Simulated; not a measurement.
# The band structure of MoSe₂

MoSe₂ (space group P6₃/mmc, No. 194); a = 3.288 Å and c = 12.900 Å. These bands were computed with PBE (a plane-wave cutoff of 588 eV and 9 × 9 × 2 k-points). Dots are the computed points. Zero is the top of the valence band.

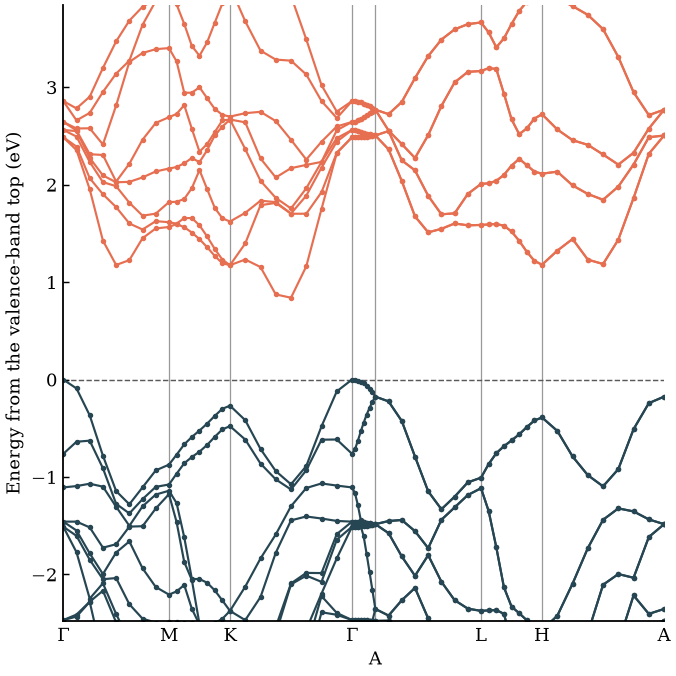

## Exercises

1. Where on the path does the valence band peak?
2. Where is the bottom of the conduction band?
3. Is the gap on this path direct, and how large is it?

## Answers

1. At Γ.
2. Between K and Γ (about 50 % of the way from K).
3. Indirect, 0.84 eV; the smallest vertical gap is 1.44 eV.

Gaps from PBE tend to fall short of measured ones, often by a third or more. Spin–orbit coupling isn't included.

What the underlying runs cost (PBE, MoSe2, 6 atoms, k-mesh 9×9×2, cutoff 588 eV), all on 4 threads of Arm Neoverse V2, shared host:

| run | dense mesh | wall time |
| --- | --- | --- |
| SCF | – | 3.7 s |
| SCF, dense-mesh levels and bands, from a saved state | 18×18×4 | 17 s |
